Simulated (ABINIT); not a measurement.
# Electron bands of TaAgO₃

TaAgO₃, cubic, space group Pm3̄m (No. 221), with a = 3.999 Å. The bands below were calculated in ABINIT with the PBEsol functional (a plane-wave cutoff of 1007 eV). Dots are the computed points. Zero is the top of the valence band.

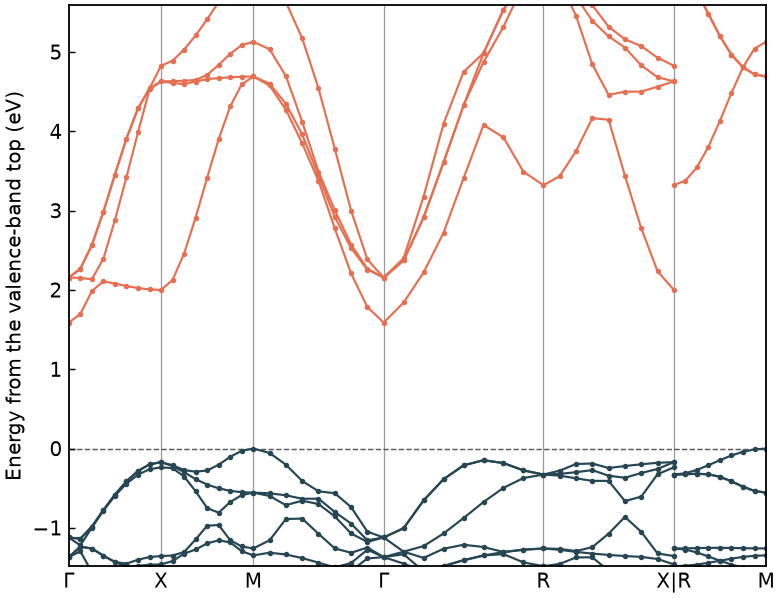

Along this path the valence-band top lies at M and the conduction-band bottom at Γ. The gap between them is 1.59 eV and indirect; the smallest vertical gap is 2.17 eV, at X. Gaps from PBEsol tend to fall short of measured ones, often by a third or more. Spin–orbit coupling is left out; with Ta in the crystal it would split and shift some of these bands, gaps included. The run says nothing on whether this crystal structure is the stable one.

Measured cost of this study's runs, whether or not they are used above (ABINIT, PBEsol, TaAgO3, 5 atoms, cutoff 37 Ha), all on 4 MPI ranks of Intel Xeon Platinum 8488C (Sapphire Rapids), shared host:

| run | k-mesh | wall time |
| --- | --- | --- |
| SCF | 6×6×6 | 38 s |
| bands | – | 43 s |

Each time is that of one step. Some steps read the files of earlier runs, which need not all be listed here.
